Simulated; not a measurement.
**V_Ca-I_O in CaO (Fm-3m), charge −1**

One charge state (−1) of a complex in CaO (Fm-3m), run in a cell of 54 host atoms with 1 site emptied and I put on another atom's site.

Method: plane-wave PAW DFT, r2SCAN; relaxation and single points of a defect supercell at fixed charge in a uniform background.

## 1. The structure

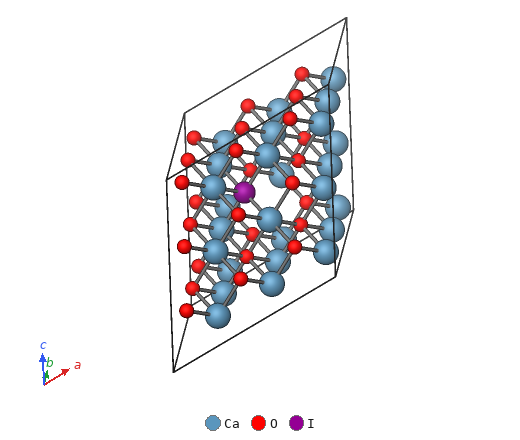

The cell as given, slightly off an axis (calcium blue, oxygen red, iodine purple).

The cell holds 53 atoms: 26 Ca, 26 O and 1 I. Its edges and angles: a = 10.173 Å, b = 10.173 Å, c = 10.173 Å, α = 60.0°, β = 60.0°, γ = 60.0°. It derives from CaO (space group Fm-3m). Nearest the centre at fractional (0.583, 0.583, 0.417): I28 at 1.20 Å, O32 at 2.68 Å, O44 at 2.68 Å, O34 at 2.68 Å, Ca35 at 2.68 Å, O46 at 2.68 Å, Ca47 at 2.68 Å, Ca45 at 2.68 Å. The cell carries charge −1.

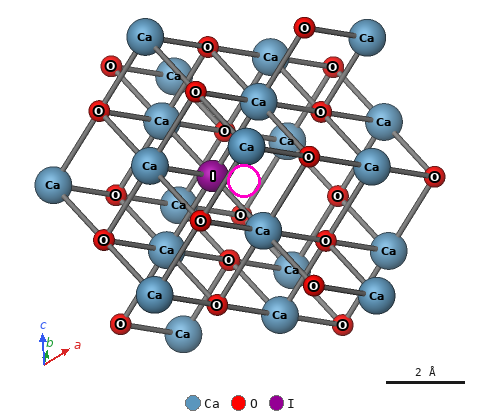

The atoms within 5 Å of the centre. A ring marks the centre wherever it is empty.

Structure file:

```xyz
53
Lattice="0.0000 7.1931 7.1931 7.1931 0.0000 7.1931 7.1931 7.1931 0.0000" Properties=species:S:1:pos:R:3 pbc="T T T"
Ca    0.0000    0.0000    0.0000
O     2.3977    2.3977    2.3977
Ca    2.3977    2.3977    0.0000
O     4.7954    4.7954    2.3977
Ca    4.7954    4.7954    0.0000
O     7.1931    7.1931    2.3977
Ca    2.3977    0.0000    2.3977
O     4.7954    2.3977    4.7954
Ca    4.7954    2.3977    2.3977
O     7.1931    4.7954    4.7954
Ca    7.1931    4.7954    2.3977
O     9.5908    7.1931    4.7954
Ca    4.7954    0.0000    4.7954
O     7.1931    2.3977    7.1931
Ca    7.1931    2.3977    4.7954
O     9.5908    4.7954    7.1931
Ca    9.5908    4.7954    4.7954
O    11.9885    7.1931    7.1931
Ca    0.0000    2.3977    2.3977
O     2.3977    4.7954    4.7954
Ca    2.3977    4.7954    2.3977
O     4.7954    7.1931    4.7954
Ca    4.7954    7.1931    2.3977
O     7.1931    9.5908    4.7954
Ca    2.3977    2.3977    4.7954
O     4.7954    4.7954    7.1931
Ca    4.7954    4.7954    4.7954
I     7.1931    7.1931    7.1931
Ca    7.1931    7.1931    4.7954
O     9.5908    9.5908    7.1931
Ca    4.7954    2.3977    7.1931
O     7.1931    4.7954    9.5908
Ca    7.1931    4.7954    7.1931
O     9.5908    7.1931    9.5908
Ca    9.5908    7.1931    7.1931
O    11.9885    9.5908    9.5908
Ca    0.0000    4.7954    4.7954
O     2.3977    7.1931    7.1931
Ca    2.3977    7.1931    4.7954
O     4.7954    9.5908    7.1931
Ca    4.7954    9.5908    4.7954
O     7.1931   11.9885    7.1931
Ca    2.3977    4.7954    7.1931
O     4.7954    7.1931    9.5908
Ca    4.7954    7.1931    7.1931
O     7.1931    9.5908    9.5908
Ca    7.1931    9.5908    7.1931
O     9.5908   11.9885    9.5908
Ca    4.7954    4.7954    9.5908
O     7.1931    7.1931   11.9885
O     9.5908    9.5908   11.9885
Ca    9.5908    9.5908    9.5908
O    11.9885   11.9885   11.9885
```

Known beforehand: the electronic dielectric constant, 3.85, and the static one, 16.67, computed on the host (DFPT, PBEsol, on the r2SCAN cell), and a cell off the functional's own equilibrium shifts the ionic part.

The cell's shortest repeat is 10.2 Å.

## 2. Relaxation, r2SCAN

Each atom starts 0.05 Å or so off its site in a random direction: a symmetric start keeps its symmetry, and would miss off-centre moves and Jahn–Teller distortions. Forces are taken at one point at (¼, ¼, ¼). The cell holds 1 electron more than the neutral one, with a uniform background that keeps it neutral on the whole.

The input, qm1.relax/input.yaml:

```yaml
crystal:
  lattice:
    - [0.0, 2.39769239, 2.39769239]
    - [2.39769239, 0.0, 2.39769239]
    - [2.39769239, 2.39769239, 0.0]
  atoms:
    - { symbol: Ca, position: [0.0, 0.0, 0.0] }
    - { symbol: O, position: [0.5, 0.5, 0.5] }
  supercell: [3, 3, 3]
  defects: [{ vacancy: 50 }, { substitution: { at: 27, symbol: I } }]
total_charge: -1
basis:
  ecutwfc: 500
  xc_grid: 2
hamiltonian:
  xc: r2scan
  pseudopotentials: { kind: paw, paw: { folder: soft_1 } }
kpoints:
  mp_grid: { grid: [1, 1, 1], shift: [0.25, 0.25, 0.25] }
scf:
  occupations: { method: fixed }
  max_iter: 80
output:
  forces: true
  charged_corrections:
    epsilon: 3.85
    static_epsilon: 16.67
    defect_position: [0.583333, 0.583333, 0.416667]
relax:
  f_tol: 0.02
  max_steps: 80
  random_displacement: { amplitude: 0.05, seed: 6996 }
checkpoint:
  write: "../qm1.relax.run"
  compress: false
  write_wavefunctions: true
  write_every: 100000
```

Launch:

```
$ dft run input.yaml --threads 4 --pin off --max-ram 15073MiB --backend cpu --events-out ev --progress --plain --runs-dir out
```

Numbers of over 12 decimals in the logs are rounded to 6 here.

Log:

```text
[... repeated set-up lines and file paths are left out, and long positions are rounded to six places ...]
Engine: dft, aarch64-unknown-linux-gnu
Pseudopotentials: kind: paw
Pseudopotential: Ca, paw, valence charge 10, recommended cutoff 500 eV (meta_gga), soft_1/Ca.paw
Pseudopotential: O, paw, valence charge 6, recommended cutoff 500 eV (meta_gga), soft_1/O.paw
Pseudopotential: I, paw, valence charge 17, recommended cutoff 500 eV (meta_gga), soft_1/I.paw
Functional definition: r2SCAN
  parameter k0 = 0.174
  parameter k1 = 0.065
  parameter a1 = 4.9479
  exchange = r2scan_x(k0 = k0, k1 = k1, a1 = a1)
  correlation = r2scan_c
Crystal: 53 atoms, lattice volume = 744.345 Å³
Basis set: ecut = 500 eV, 18883 PW (Γ), exchange–correlation on 150×150×150 points (8 copies of the dense FFT grid, shifted against one another)
Bands: 270, of which v1, the nominal top of the filled ones, is band 217 counted from 1 (216 counted from 0)
Symmetry: 1 space group operations
k-points: 1
Non-local potential: Ca, projectors of the file, l = 0: 3, l = 1: 2, l = 2: 2
Non-local potential: O, projectors of the file, l = 0: 2, l = 1: 2, l = 2: 1
Non-local potential: I, projectors of the file, l = 0: 2, l = 1: 2, l = 2: 2, l = 3: 1
PAW form: soft (Blöchl's): semilocal exchange-correlation on the pseudo side does not see the compensation charge
PAW frozen core: Ca, regenerated for the run's functional (the file was generated under x = pbe(κ = 0.804, μ = 0.219515), c = pbe(β = 0.066725))
PAW frozen core: O, regenerated for the run's functional (the file was generated under x = pbe(κ = 0.804, μ = 0.219515), c = pbe(β = 0.066725))
PAW frozen core: I, regenerated for the run's functional (the file was generated under x = pbe(κ = 0.804, μ = 0.219515), c = pbe(β = 0.066725))
PAW one-centre angular grid: Ca, 302 points (default); XC on 160 Gauss nodes
PAW one-centre angular grid: O, 302 points (default); XC on 160 Gauss nodes
PAW one-centre angular grid: I, 590 points (default); XC on 160 Gauss nodes
Initial density: superposition of atomic densities (chi_scale 0.1, normalization cell, long waves kept (reshape's long-wave potential 0.12 eV rms))
Initial wavefunctions: pseudopotential atomic-orbital guess
Functional: x = r2scan, c = r2scan; τ floored in thin density (d = 2e-4 eV/Å³)
SCF iter   1: F=—  HF=-69758.675281 eV  |F-HF|=—  |Δ(HF+E_count)|=         —  Δρ=9.10e-2  dr2=6.18e1  dr2_τ=1.43e0  ethr=3.10e-3  ⟨swp⟩=12.0  Hψ=1452  notcnv=0  defer=50
preconditioner: auto → Resta (q_TF=auto, 2.494 Å⁻¹)  ε∞=3.1  [insulator: Δε(μ)=1.411 eV  Ē_g=18.009 eV  n_scr=180 (ndim 8)  ℏωp=26.3 eV  f_vac=0.001  ε∞_Penn≈3.1]
SCF iter   2: F=—  HF=-69751.648829 eV  |F-HF|=—  |Δ(HF+E_count)|=    7.03e0  Δρ=3.93e-2  dr2=1.34e1  dr2_τ=1.97e0  ethr=3.10e-3  ⟨swp⟩=6.0  Hψ=685  notcnv=0  defer=50
SCF iter   3: F=—  HF=-69750.726589 eV  |F-HF|=—  |Δ(HF+E_count)|=   9.22e-1  Δρ=1.82e-2  dr2=2.72e0  dr2_τ=1.87e-1  ethr=3.08e-3  ⟨swp⟩=3.0  Hψ=385  notcnv=0  defer=50
SCF iter   4: F=—  HF=-69751.582247 eV  |F-HF|=—  |Δ(HF+E_count)|=   8.56e-1  Δρ=6.76e-3  dr2=2.98e-1  dr2_τ=2.84e-2  ethr=6.28e-4  ⟨swp⟩=6.0  Hψ=590  notcnv=0  defer=50
SCF iter   5: F=—  HF=-69751.640673 eV  |F-HF|=—  |Δ(HF+E_count)|=   5.84e-2  Δρ=3.83e-3  dr2=9.98e-2  dr2_τ=1.18e-2  ethr=6.86e-5  ⟨swp⟩=3.0  Hψ=325  notcnv=0  defer=51
SCF iter   6: F=—  HF=-69751.627981 eV  |F-HF|=—  |Δ(HF+E_count)|=   1.27e-2  Δρ=6.15e-4  dr2=2.20e-3  dr2_τ=2.65e-4  ethr=2.30e-5  ⟨swp⟩=3.0  Hψ=379  notcnv=0  defer=51
SCF iter   7: F=—  HF=-69751.631403 eV  |F-HF|=—  |Δ(HF+E_count)|=   3.42e-3  Δρ=1.62e-4  dr2=1.75e-4  dr2_τ=1.68e-5  ethr=5.07e-7  ⟨swp⟩=3.0  Hψ=455  notcnv=0  defer=51
SCF iter   8: F=—  HF=-69751.631508 eV  |F-HF|=—  |Δ(HF+E_count)|=   1.05e-4  Δρ=1.16e-4  dr2=8.56e-5  dr2_τ=8.84e-6  ethr=4.03e-8  ⟨swp⟩=4.0  Hψ=548  notcnv=0  defer=51
SCF iter   9: F=-69751.631495 eV  HF=-69751.631494 eV  |F-HF|=5.36e-7  |Δ(HF+E_count)|=   1.41e-5  Δρ=2.18e-5  dr2=4.86e-6  dr2_τ=3.12e-7  ethr=2.30e-9  ⟨swp⟩=4.0  Hψ=907  notcnv=0
SCF 1 converged in 9 iterations: F = -69751.631495 eV  dr2 = 4.86e-6
  greatest PAW one-centre occupation: 0.999 electrons in one spin orbital (limit 2), on the I atom at site 27 (counted from 0), in its partial waves of l = 2
relax step   1: F+E_penalty+E_count = -69751.63149478 eV  Δ(F+E_penalty+E_count) = +0.000e0 eV  max|allowed force component| = 9.961e0 eV/Å  Δτ_max = 0.0000 Å  (9 SCF iters, dr2 threshold 1.00e-5 eV, accepted)
[... the SCF cycles and remarks between the steps are left out from here to the last step ...]
relax step   2: F+E_penalty+E_count = -69757.83305100 eV  Δ(F+E_penalty+E_count) = -6.202e0 eV  max|allowed force component| = 3.244e0 eV/Å  Δτ_max = 0.1949 Å  (6 SCF iters, dr2 threshold 1.00e-4 eV, accepted)
relax step   3: F+E_penalty+E_count = -69760.15195347 eV  Δ(F+E_penalty+E_count) = -2.319e0 eV  max|allowed force component| = 1.819e0 eV/Å  Δτ_max = 0.1949 Å  (6 SCF iters, dr2 threshold 1.00e-4 eV, accepted)
relax step   4: F+E_penalty+E_count = -69760.86124226 eV  Δ(F+E_penalty+E_count) = -7.093e-1 eV  max|allowed force component| = 1.132e0 eV/Å  Δτ_max = 0.1950 Å  (6 SCF iters, dr2 threshold 1.00e-4 eV, accepted)
relax step   5: F+E_penalty+E_count = -69761.19785912 eV  Δ(F+E_penalty+E_count) = -3.366e-1 eV  max|allowed force component| = 6.092e-1 eV/Å  Δτ_max = 0.1986 Å  (6 SCF iters, dr2 threshold 1.00e-4 eV, accepted)
relax step   6: F+E_penalty+E_count = -69761.36718648 eV  Δ(F+E_penalty+E_count) = -1.693e-1 eV  max|allowed force component| = 2.117e-1 eV/Å  Δτ_max = 0.2000 Å  (6 SCF iters, dr2 threshold 1.00e-4 eV, accepted)
relax step   7: F+E_penalty+E_count = -69761.39406467 eV  Δ(F+E_penalty+E_count) = -2.688e-2 eV  max|allowed force component| = 5.050e-2 eV/Å  Δτ_max = 0.1047 Å  (6 SCF iters, dr2 threshold 5.42e-6 eV, accepted)
relax step   8: F+E_penalty+E_count = -69761.39461640 eV  Δ(F+E_penalty+E_count) = -5.517e-4 eV  max|allowed force component| = 2.061e-2 eV/Å  Δτ_max = 0.0059 Å  (6 SCF iters, accepted)
relax step   9: F+E_penalty+E_count = -69761.39437411 eV  Δ(F+E_penalty+E_count) = +2.423e-4 eV  max|allowed force component| = 4.243e-2 eV/Å  Δτ_max = 0.0071 Å  (6 SCF iters, rejected (line search))
SCF iter   1: F=—  HF=-69761.392746 eV  |F-HF|=—  |Δ(HF+E_count)|=         —  Δρ=2.01e-4  dr2=2.45e-4  dr2_τ=3.24e-3  ethr=6.26e-7  ⟨swp⟩=6.0  Hψ=606  notcnv=0  defer=51
SCF iter   2: F=—  HF=-69761.393195 eV  |F-HF|=—  |Δ(HF+E_count)|=   4.49e-4  Δρ=9.41e-5  dr2=5.48e-5  dr2_τ=5.14e-6  ethr=5.65e-8  ⟨swp⟩=2.0  Hψ=507  notcnv=0  defer=51
SCF iter   3: F=—  HF=-69761.394639 eV  |F-HF|=—  |Δ(HF+E_count)|=   1.44e-3  Δρ=3.99e-5  dr2=8.64e-6  dr2_τ=1.41e-6  ethr=1.26e-8  ⟨swp⟩=2.0  Hψ=441  notcnv=0  defer=51
SCF iter   4: F=—  HF=-69761.394640 eV  |F-HF|=—  |Δ(HF+E_count)|=   9.62e-7  Δρ=1.62e-5  dr2=1.39e-6  dr2_τ=2.18e-7  ethr=1.99e-9  ⟨swp⟩=2.0  Hψ=332  notcnv=0  defer=51
SCF iter   5: F=-69761.394640 eV  HF=-69761.394640 eV  |F-HF|=2.51e-8  |Δ(HF+E_count)|=   2.60e-7  Δρ=3.15e-6  dr2=6.69e-8  dr2_τ=1.28e-8  ethr=2.30e-11  ⟨swp⟩=3.0  Hψ=1018  notcnv=0
SCF 10 converged in 5 iterations: F = -69761.394640 eV  dr2 = 6.69e-8
relax step  10: F+E_penalty+E_count = -69761.39464044 eV  Δ(F+E_penalty+E_count) = -2.404e-5 eV  max|allowed force component| = 1.065e-2 eV/Å  Δτ_max = 0.0028 Å  (5 SCF iters, accepted)
NSCF: frozen V_eff on 1 k-points
the band table was solved once a step of the walk had ended and its energy, with any forces and stress, was formed, with the checks that follow a solve (1245 applications of the Hamiltonian). They found nothing against the state; [...]
iter 1 solved again at ethr=1.54e-11 eV; its pass at ethr=3.10e-3 eV (dr2=6.69e-8 eV) is discarded
SCF iter   1: F=—  HF=-69761.394640 eV  |F-HF|=—  |Δ(HF+E_count)|=         —  Δρ=3.15e-6  dr2=6.69e-8  dr2_τ=1.28e-8  ethr=1.54e-11  ⟨swp⟩=1.0  Hψ=751  notcnv=0
SCF iter   2: F=-69761.394640 eV  HF=-69761.394640 eV  |F-HF|=1.61e-8  |Δ(HF+E_count)|=   1.90e-8  Δρ=1.93e-6  dr2=2.52e-8  dr2_τ=1.89e-9  ethr=1.54e-11  ⟨swp⟩=4.0  Hψ=709  notcnv=0
SCF 11 converged in 2 iterations: F = -69761.394640 eV  dr2 = 2.52e-8
NSCF: frozen V_eff on 1 k-points
the band table was solved once a step of the walk had ended and its energy, with any forces and stress, was formed, with the checks that follow a solve (905 applications of the Hamiltonian). They found nothing against the state; [...]
SCF converged after 2 iterations
Free energy (F): -69761.394640 eV
Harris-Foulkes:  -69761.394640 eV  (|F-HF|=1.61e-8)
Internal energy: -69761.394640 eV  (E = F + TS)
E sigma→0 (E₀):  -69761.394640 eV
Fermi energy:    8.021693 eV
--- Per-component energies (eV) ---
  E_band       = -3232.879643
  E_kinetic    = 11289.361769
  E_local      = -25107.175800  (includes V_loc(G=0)·N_el)
  E_nonlocal   = 3796.634569
  E_hartree    = 8601.064776
  E_xc         = -5320.199541
  E_vxc        = -7549.858318  (∫ρ·V_xc dr)
  E_paw        = -31741.663064  (= ΣΔE_a)
  E_vpaw       = -3326.262010  (= ΣTr[D̂ρ^β])
  E_aug_tail   = 0.006120  (compensation charges beyond the density's cutoff)
  E_vtau       = 462.284333  (kinetic-family band-sum trace: ∫τ·v_τ [+ j·A + Jᵃ·Aᵃ] dr)
  E_ewald      = -31272.928786
  E_core_change = -6.494683  (= ΣΔE_core)
  E_smearing   = -0.000000  (= −TS)
  E_closure    = -0.000000  (closes the sum)
  E_deformation_potential = -19.222270  (in the stress; not in F)
  Σ components = -69761.394640   (vs F -69761.394640, Δ=0.00e0)
--- Forces (eV/Å), atoms counted from 1 ---
  atom   1  Ca    -0.00363063     0.00355280     0.00298783
  atom   2  O      0.00243545     0.00013254     0.00164064
  [... 25 atoms left out ...]
  atom  28  I     -0.01023065     0.00555163    -0.00012261
  [... 3 atoms left out ...]
  atom  32  O     -0.00334183     0.00296623     0.00360621
  atom  33  Ca     0.00188529    -0.00468905    -0.00250812
  atom  34  O     -0.00281258     0.00158708     0.00106367
  atom  35  Ca     0.00851795    -0.00105417     0.00227584
  [... 8 atoms left out ...]
  atom  44  O      0.00264299     0.00044768     0.00252360
  atom  45  Ca     0.00497712    -0.00100543    -0.00571601
  atom  46  O     -0.00245067    -0.00206334     0.00106474
  atom  47  Ca     0.00202078    -0.00298798    -0.00173458
  [... 1 atom left out ...]
  atom  49  Ca     0.00139369    -0.00412129    -0.00409723
  [... 4 atoms left out ...]
  max |Σ_I F_I| component: 1.97e-2 eV/Å
--- Charged-cell corrections in eV (Makov–Payne, q = -1.000 e, ε = 16.670) ---
  F (periodic)     = -69761.394640  (uncorrected; the corrections below are reported, never added to it)
  E_corr1          = +0.137647  (monopole, q²α_M/2εL)
  F Makov-Payne    = -69761.256993  (F + E_corr1; no measured alignment; for a localised charge, not one spread in a band: unchecked)
  no potential alignment in this run, which stands beside a crystal: run the host's input off dft write-host-input, and read the two finished runs by dft place-levels (neither reads a slab, a wire or a sheet, whose cell leaves a vacuum)
--- Band table (eV) ---
  k-point 0: bands = ["-36.7512", "-36.7498", "-36.7479", "-36.7458", [... 262 left out ...] "15.8091", "15.8453", "15.8901", "15.9115"]
--- Relaxed structure (10 steps of the walk, 9 accepted, 0 SCFs on fresh bases) ---
  F+E_penalty+E_count = -69761.39464044 eV   max|allowed force component| = 1.065e-2 eV/Å
  atoms:
    - { symbol: Ca, position: [-0.002672, -0.001529, 0.002594] }
    - { symbol: O, position: [0.164268, 0.165433, 0.169432] }
    [... 25 atoms left out ...]
    - { symbol: I, position: [0.571243, 0.572483, 0.429220] }
    [... 3 atoms left out ...]
    - { symbol: O, position: [0.480837, 0.854935, 0.146404] }
    - { symbol: Ca, position: [0.313223, 0.682464, 0.318648] }
    - { symbol: O, position: [0.481372, 0.855301, 0.518565] }
    - { symbol: Ca, position: [0.312864, 0.682099, 0.687081] }
    [... 8 atoms left out ...]
    - { symbol: O, position: [0.853759, 0.481976, 0.146372] }
    - { symbol: Ca, position: [0.681408, 0.314343, 0.318570] }
    - { symbol: O, position: [0.854123, 0.482490, 0.518662] }
    - { symbol: Ca, position: [0.681077, 0.313978, 0.687102] }
    [... 1 atom left out ...]
    - { symbol: Ca, position: [0.663250, 0.664375, 0.010454] }
    [... 4 atoms left out ...]
```

Wall time 2.9 min (4 threads of Arm Neoverse V1, shared host); peak memory 1.8 GiB; 11 min of CPU time.

The steps of the relaxation:

```tsv
step	energy less that of the first step (eV)	largest force component (eV/Å)
1	0.0000	9.9615
2	-6.2016	3.2440
3	-8.5205	1.8189
4	-9.2297	1.1321
5	-9.5664	0.6092
6	-9.7357	0.2117
7	-9.7626	0.0505
8	-9.7631	0.0206
9	-9.7629	0.0424
10	-9.7631	0.0107
```

Relaxation step 9 was tried and not accepted.

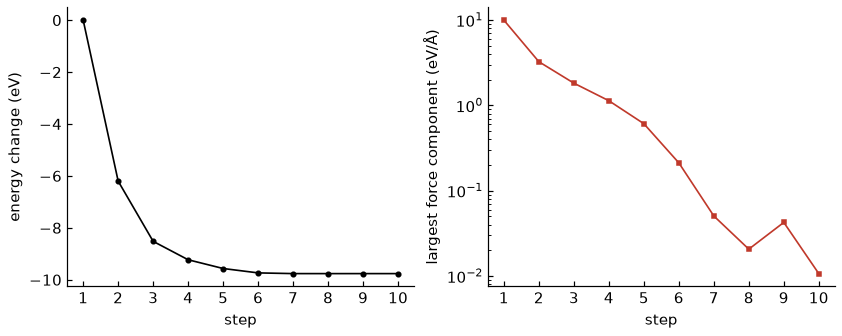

Energy and largest force along the relaxation.

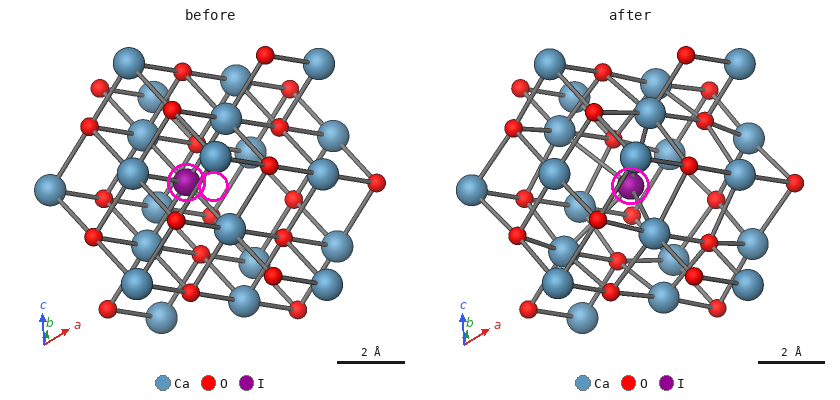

Before and after: the atoms that start within 5 Å of the centre. I28, which moves most, is ringed if it is among them. A ring with no atom in it marks the empty centre.

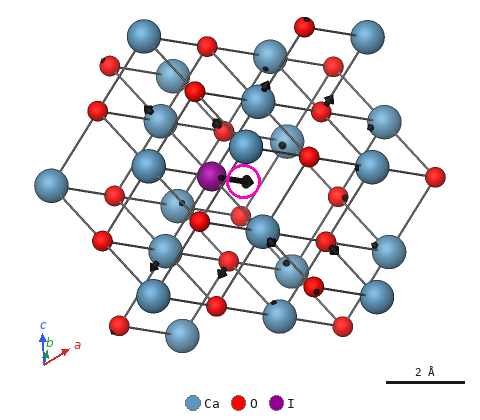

Displacements in the relaxation from the typed sites near the centre, exaggerated, the mean shift taken out; the longest in the cell stands for 1.03 Å. A ring marks the centre wherever it is empty.

The atoms that moved most (Å, from the sites as typed, ahead of the random displacement, the mean shift of all atoms taken out):

```tsv
atom	dx	dy	dz	length
I28	0.004	0.003	1.032	1.032
O44	-0.284	0.001	0.016	0.284
O46	0.000	0.284	0.022	0.284
O32	0.001	-0.284	0.016	0.284
O34	0.283	-0.001	0.022	0.284
Ca45	-0.251	0.000	-0.032	0.253
Ca47	-0.001	0.250	-0.037	0.253
Ca33	0.000	-0.250	-0.033	0.253
```

The largest force component ends at 0.0107 eV/Å, within the tolerance of 0.02 eV/Å. The energy fell by 9.76 eV, counted from the randomly displaced start.

The atoms nearest to the centre after the run:

```tsv
atom	distance (Å)
I28	0.166
Ca45	2.913
Ca33	2.920
Ca47	2.922
Ca35	2.929
O44	2.937
O32	2.944
O46	2.947
O34	2.954
```

(Part 1 of 2 ends here.)

[Logs are printed without paths, hosts, clocks, repeated set-up lines and the standing remarks that a program may print on its own settings, such as how far it seeks lower states.]

[Hosts, paths, dates, database ids (printed as entryN), source tags and the programs' standing remarks are cut or masked in the printed files.]

[A defect's name tells the site on which it was built; relaxed atoms can leave that site.]

[For some hosts the program warned that the k-mesh of the response run may be too coarse for force constants and the static dielectric constant; such warnings are not shown here.]
